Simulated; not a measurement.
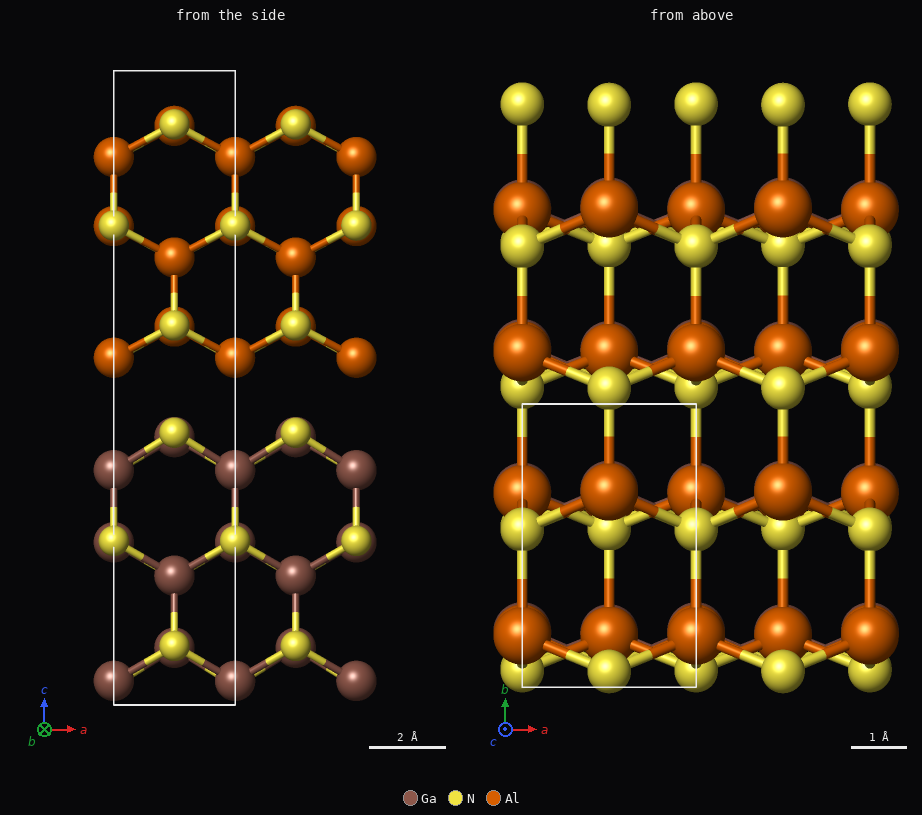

A ball-and-stick picture of a periodic stack of two materials, seen from the side and from above; the box is the simulation cell in a reduced setting, and 2×2 cells are drawn in the plane (a layer on the cell's face shows at both ends).

**Which materials form the stack, and in what orientation?**

GaN (1 0 0) (P6_3mc, 12 atoms) and AlN (1 0 0) (P6_3mc, 12 atoms).

**Give the in-plane cell and the period of the stack.**

The in-plane vectors are 3.22 and 5.24 Å long, those of GaN, to which AlN is strained; the stack repeats after 16.8 Å.

The atoms and the stacking vector were relaxed with DFT PBE, scalar-relativistic, plane waves, PAW, the in-plane cell held. The two parents, named as they started, are listed structures, not always the stable forms, and thin layers can change their stacking on relaxation.

Timing: the PBE cell relaxation behind this (24 atoms in its input) took 12 min of wall time on 4 threads of Arm Neoverse V1, with a peak memory of 1.3 GiB. The host was shared, so the time is rough. The program was a development build.
